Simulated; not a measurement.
## Run report: Sc3CoNi, single-point calculation

- system: Sc3CoNi (C2/m, 10 atoms in the cell)
- method: DFT, PBE, plane waves, PAW, no spin polarisation

The structure derives from an entry of the Crystallography Open Database.

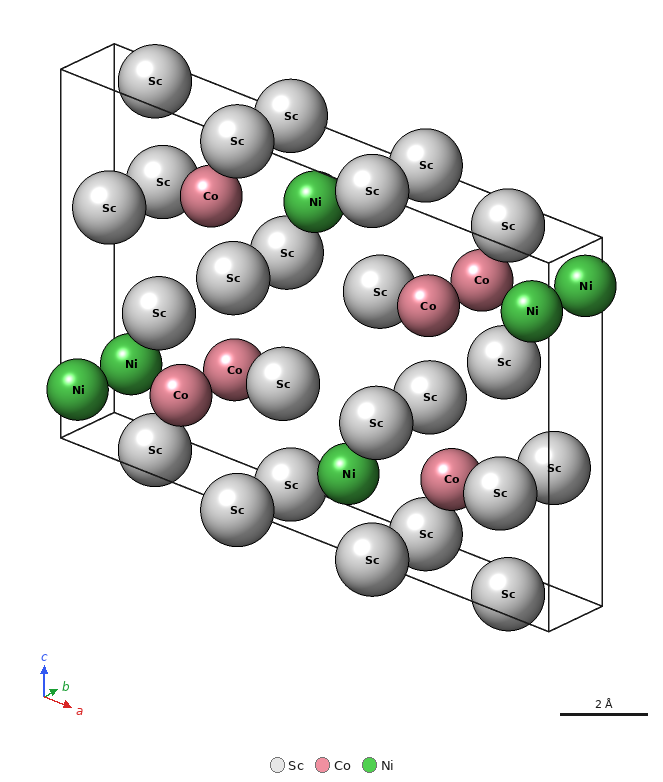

*The input geometry (spheres-only view of the cell 2 times as large as that of the calculation, set on its symmetry axes, seen slightly off an axis). An atom can appear more than once, as a periodic image.*

## Input
```yaml
crystal:
  lattice:
    - [6.3360135904, -1.7186315162, 0.1425514935]
    - [6.3360135904, 1.7186315162, 0.1425514935]
    - [-2.7513068162, 0.0, 8.2333972664]
  atoms:
    - { symbol: Sc, position: [0.3618267776, 0.3618267776, -0.0053776835] }
    - { symbol: Sc, position: [0.6381732224, 0.6381732224, 1.0053776835] }
    - { symbol: Sc, position: [0.3534834944, 0.3534834944, 0.6193031603] }
    - { symbol: Sc, position: [0.6465165056, 0.6465165056, 0.3806968397] }
    - { symbol: Sc, position: [0.0993935958, 0.0993935958, 0.6772493696] }
    - { symbol: Sc, position: [0.9006064042, 0.9006064042, 0.3227506304] }
    - { symbol: Co, position: [0.2464157012, 0.2464157012, 0.2451702697] }
    - { symbol: Co, position: [0.7535842988, 0.7535842988, 0.7548297303] }
    - { symbol: Ni, position: [0.0345985906, 0.0345985906, 0.1493301191] }
    - { symbol: Ni, position: [0.9654014094, 0.9654014094, 0.8506698809] }
basis:
  ecutwfc: 420
  xc_grid: 2
kpoints:
  mp_grid: { grid: [10, 10, 4], shift: [0.5, 0.5, 0.5] }
hamiltonian:
  xc: pbe
scf:
  occupations: { method: gaussian, width: 0.05 }
output:
  forces: true
  eigenvalues: true
  stress: true
```

Hardware: 8 threads of Intel Xeon (Granite Rapids), 32 GiB of memory available, shared host.

Run as:
```bash
dft run input.yaml --threads 8 --pin off --max-ram 14336MiB --backend cpu --events-out ev --progress --plain --runs-dir out
```

## What the program printed
```
Engine: dft, x86_64-unknown-linux-gnu
Pseudopotentials: kind: paw
Pseudopotential: Sc, paw, valence charge 11, recommended cutoff 420 eV (normal), Sc.paw
Pseudopotential: Co, paw, valence charge 17, recommended cutoff 420 eV (normal), Co.paw
Pseudopotential: Ni, paw, valence charge 18, recommended cutoff 420 eV (normal), Ni.paw
Functional definition: PBE
  parameter kappa = 0.804
  parameter beta = 0.06672455060314922
  exchange = pbe_x(kappa = kappa, mu = beta*pi^2/3)
  correlation = pbe_c(beta = beta)
Crystal: 10 atoms, lattice volume = 180.660 Å³
Basis set: ecut = 420 eV, 3525 PW (Γ), exchange–correlation on 90×90×120 points (8 copies of the dense FFT grid, shifted against one another)
Bands: 82, of which v1, the nominal top of the filled ones, is band 68 counted from 1 (67 counted from 0)
Symmetry: 4 space group operations
Space group: C2/m (ITA 12), of the structure as read, at distance tolerance 5.7e-5 Å
k-points: 110 of 400
Non-local potential: Sc, projectors of the file, l = 0: 3, l = 1: 2, l = 2: 3, l = 3: 1
Non-local potential: Co, projectors of the file, l = 0: 3, l = 1: 2, l = 2: 3, l = 3: 1
Non-local potential: Ni, projectors of the file, l = 0: 3, l = 1: 2, l = 2: 3, l = 3: 1
PAW form: soft (Blöchl's): semilocal exchange-correlation on the pseudo side does not see the compensation charge
PAW one-centre angular grid: Sc, 590 points (default); XC on 64 Gauss nodes
PAW one-centre angular grid: Co, 590 points (default); XC on 64 Gauss nodes
PAW one-centre angular grid: Ni, 590 points (default); XC on 64 Gauss nodes
Initial density: superposition of atomic densities (neutral atoms: chi_scale 0, normalization atom), corrected by the library's trained network
Initial wavefunctions: pseudopotential atomic-orbital guess
Functional: x = pbe(κ = 0.804, μ = 0.2195149727645171), c = pbe(β = 0.06672455060314922)
SCF iter   1: F=—  HF=-34750.042376 eV  |F-HF|=—  |Δ(HF+E_count)|=         —  Δρ=7.06e-3  dr2=7.97e-2  ethr=1.77e-3  ⟨swp⟩=5.4  Hψ=31148  notcnv=0  defer=2
preconditioner: auto → Kerker (q_TF=auto, 2.602 Å⁻¹)  [metal: Δε(μ)=0.004 eV  Ē_g=3.135 eV  σ=0.050 eV  W_gap=0.04  n_scr=60 (ndim 8)  ℏωp=20.7 eV  f_vac=0.000  D(μ)=11.31/eV (n_scr^D=110)]
SCF iter   2: F=—  HF=-34750.039874 eV  |F-HF|=—  |Δ(HF+E_count)|=   2.50e-3  Δρ=2.41e-3  dr2=1.23e-2  ethr=5.86e-5  ⟨swp⟩=1.6  Hψ=11282  notcnv=0  defer=19
SCF iter   3: F=—  HF=-34750.038703 eV  |F-HF|=—  |Δ(HF+E_count)|=   1.17e-3  Δρ=9.68e-4  dr2=2.28e-3  ethr=9.01e-6  ⟨swp⟩=2.1  Hψ=10517  notcnv=0  defer=19
SCF iter   4: F=—  HF=-34750.038473 eV  |F-HF|=—  |Δ(HF+E_count)|=   2.30e-4  Δρ=3.12e-4  dr2=2.92e-4  ethr=1.68e-6  ⟨swp⟩=2.1  Hψ=10905  notcnv=0  defer=19
SCF iter   5: F=—  HF=-34750.038436 eV  |F-HF|=—  |Δ(HF+E_count)|=   3.63e-5  Δρ=2.16e-4  dr2=8.09e-5  ethr=2.14e-7  ⟨swp⟩=2.0  Hψ=12757  notcnv=0  defer=19
SCF iter   6: F=—  HF=-34750.038433 eV  |F-HF|=—  |Δ(HF+E_count)|=   3.51e-6  Δρ=5.57e-5  dr2=4.47e-6  ethr=5.95e-8  ⟨swp⟩=2.0  Hψ=10541  notcnv=0  defer=19
SCF iter   7: F=—  HF=-34750.038433 eV  |F-HF|=—  |Δ(HF+E_count)|=   2.16e-7  Δρ=1.83e-5  dr2=5.01e-7  ethr=3.29e-9  ⟨swp⟩=2.0  Hψ=11891  notcnv=0  defer=19
SCF iter   8: F=-34750.038432 eV  HF=-34750.038433 eV  |F-HF|=2.28e-8  |Δ(HF+E_count)|=   4.23e-8  Δρ=5.20e-6  dr2=3.88e-8  ethr=7.35e-11  ⟨swp⟩=8.7  Hψ=37025  notcnv=0
SCF 1 converged in 8 iterations: F = -34750.038432 eV  dr2 = 3.88e-8
  greatest PAW one-centre occupation: 1.000 electrons in one spin orbital (limit 2), on the Ni atom at site 9 (counted from 0), in its partial waves of l = 1
SCF converged after 8 iterations
Free energy (F): -34750.038432 eV
Harris-Foulkes:  -34750.038433 eV  (|F-HF|=2.28e-8)
Internal energy: -34750.024233 eV  (E = F + TS)
E sigma→0 (E₀):  -34750.031333 eV
Entropy (-TS):   -0.014199 eV (-1.420 meV/atom)
Fermi energy:    12.107688 eV
--- Per-component energies (eV) ---
  E_band       = -2303.331168
  E_kinetic    = 3056.004836
  E_local      = -22727.663636  (includes V_loc(G=0)·N_el)
  E_nonlocal   = 2678.407900
  E_hartree    = 9420.788009
  E_xc         = -1116.782615
  E_vxc        = -1408.112777  (∫ρ·V_xc dr)
  E_paw        = -12031.742920  (= ΣΔE_a)
  E_vpaw       = -2743.547452  (= ΣTr[D̂ρ^β])
  E_aug_tail   = 0.001281  (compensation charges beyond the density's cutoff)
  E_ewald      = -14029.037088
  E_smearing   = -0.014199  (= −TS)
  E_closure    = -0.000000  (closes the sum)
  Σ components = -34750.038432   (vs F -34750.038432, Δ=0.00e0)
--- Forces (eV/Å), atoms counted from 1 ---
  atom   1  Sc     0.00728921    -0.00000000     0.00697231
  atom   2  Sc    -0.00728921     0.00000000    -0.00697231
  atom   3  Sc    -0.00087351    -0.00000000     0.00081232
  atom   4  Sc     0.00087351     0.00000000    -0.00081232
  atom   5  Sc     0.00479402    -0.00000000    -0.00780968
  atom   6  Sc    -0.00479402     0.00000000     0.00780968
  atom   7  Co     0.00220387    -0.00000000     0.00951813
  atom   8  Co    -0.00220387     0.00000000    -0.00951813
  atom   9  Ni    -0.00310689    -0.00000000     0.00454852
  atom  10  Ni     0.00310689     0.00000000    -0.00454852
  max |Σ_I F_I| component: 8.67e-19 eV/Å
--- Stress (GPa, compression-positive) ---
        0.075446       0.000000      -0.011465
        0.000000       0.056018       0.000000
       -0.011466       0.000000       0.034878
  P = ⅓ Tr σ = 0.0554 GPa (0.554 kbar)
--- Band table (eV; the first three rows and the last of 110) ---
  k-point 0: bands = ["-91.0137", "-91.0078", "-82.2732", "-82.2732", "-51.4807", "-51.4637", "-51.4364", "-51.3988", "-51.3478", "-51.3421", "-45.5932", "-45.5932", "-45.5923", "-45.5923", "-45.5604", "-45.5603", "-37.2349", "-37.2193", "-37.2125", "-37.2008", "-37.0780", "-37.0729", "-15.9927", "-15.9656", "-15.9463", "-15.9424", "-15.8871", "-15.8797", "-15.8050", "-15.8049", "-15.7906", "-15.7842", "-15.7778", "-15.7590", "-15.7136", "-15.6908", "-15.6816", "-15.6640", "-15.6433", "-15.6413", "5.7569", "7.4134", "8.5318", "8.9466", "9.0247", "9.2119", "9.4554", "9.5488", "9.7473", "9.7773", "9.8836", "9.9168", "9.9784", "10.0333", "10.0827", "10.2988", "10.3701", "10.6044", "10.6440", "10.8165", "10.8615", "10.8981", "10.9094", "10.9154", "11.0734", "11.1324", "11.6489", "12.2283", "12.4999", "12.8420", "13.1681", "13.2838", "13.3992", "13.6550", "13.6592", "13.8671", "13.9038", "14.0958", "14.1188", "14.1862", "14.2567", "14.3089"]
  k-point 1: bands = ["-91.0137", "-91.0078", "-82.2732", "-82.2732", "-51.4807", "-51.4637", "-51.4364", "-51.3988", "-51.3478", "-51.3421", "-45.5932", "-45.5932", "-45.5923", "-45.5923", "-45.5604", "-45.5603", "-37.2323", "-37.2238", "-37.2094", "-37.2021", "-37.0781", "-37.0726", "-15.9969", "-15.9930", "-15.9662", "-15.9503", "-15.8471", "-15.8187", "-15.8017", "-15.7977", "-15.7945", "-15.7829", "-15.7719", "-15.7651", "-15.7316", "-15.7066", "-15.6976", "-15.6643", "-15.6429", "-15.6410", "6.0083", "6.7753", "8.7106", "9.0590", "9.1364", "9.3298", "9.4456", "9.5298", "9.6838", "9.8326", "9.8917", "9.9055", "10.0144", "10.0427", "10.0704", "10.3128", "10.5818", "10.6347", "10.6469", "10.7807", "10.8477", "10.8858", "10.8950", "10.9126", "11.0642", "11.1717", "11.7351", "11.9671", "12.2671", "12.7610", "13.1117", "13.2519", "13.5611", "13.5686", "13.6478", "13.8373", "13.8542", "14.0472", "14.1366", "14.1739", "14.2103", "14.4698"]
  k-point 2: bands = ["-91.0137", "-91.0078", "-82.2732", "-82.2732", "-51.4807", "-51.4637", "-51.4364", "-51.3988", "-51.3478", "-51.3421", "-45.5932", "-45.5932", "-45.5923", "-45.5923", "-45.5604", "-45.5603", "-37.2326", "-37.2234", "-37.2094", "-37.2022", "-37.0780", "-37.0727", "-15.9965", "-15.9934", "-15.9670", "-15.9474", "-15.8495", "-15.8217", "-15.8007", "-15.7954", "-15.7952", "-15.7830", "-15.7732", "-15.7638", "-15.7329", "-15.7077", "-15.6948", "-15.6640", "-15.6428", "-15.6411", "5.9599", "6.8675", "8.6899", "9.0388", "9.1257", "9.2756", "9.4543", "9.6015", "9.7036", "9.8226", "9.8658", "9.9104", "10.0464", "10.0570", "10.0661", "10.2860", "10.4884", "10.6430", "10.6698", "10.7944", "10.8346", "10.8994", "10.9099", "10.9180", "11.0594", "11.0693", "11.6739", "12.1056", "12.2879", "12.7970", "13.0986", "13.2411", "13.5542", "13.6285", "13.6742", "13.8594", "13.8968", "13.9583", "14.1229", "14.1810", "14.2087", "14.4758"]
  k-point 109: bands = ["-91.0137", "-91.0078", "-82.2732", "-82.2732", "-51.4807", "-51.4636", "-51.4364", "-51.3988", "-51.3480", "-51.3423", "-45.5931", "-45.5931", "-45.5928", "-45.5928", "-45.5603", "-45.5603", "-37.2263", "-37.2223", "-37.2113", "-37.2026", "-37.0782", "-37.0716", "-15.9848", "-15.9690", "-15.9204", "-15.9061", "-15.8604", "-15.8466", "-15.8325", "-15.8176", "-15.8098", "-15.7866", "-15.7817", "-15.7754", "-15.7455", "-15.7206", "-15.6994", "-15.6749", "-15.6521", "-15.6514", "6.6624", "7.3941", "7.8602", "8.2690", "9.1151", "9.2245", "9.3708", "9.5908", "9.7355", "9.7724", "9.9669", "9.9770", "10.0271", "10.0843", "10.1235", "10.4485", "10.5466", "10.6891", "10.6985", "10.7206", "10.8433", "10.9341", "10.9636", "10.9984", "11.1082", "11.3825", "11.8558", "12.4182", "12.5620", "12.7587", "12.8500", "13.0717", "13.2669", "13.3145", "13.4334", "13.5970", "13.7221", "13.8792", "13.9602", "14.0666", "14.1608", "14.3236"]
```

## Results in brief

| quantity | value |
| --- | --- |
| outcome | converged |
| space group (tolerance 0.01 Å) | C2/m (12) |
| electrons treated | 136 |
| free energy | −34750.0384 eV |
| Fermi energy | 12.108 eV |
| gap on the k-point mesh | none (metallic) |
| pressure | 0.06 GPa |
| largest force (length of the vector) | 0.010 eV/Å |
| wall time | 5.7 s (CPU time 43 s) |
| peak memory | 1.8 GiB |

## Notes

Settings chosen away from the usual ones: basis.xc_grid set to 2; kpoints.mp_grid.shift set to [0.5, 0.5, 0.5]. The run has no spin polarisation, so a magnetic state may lie lower.
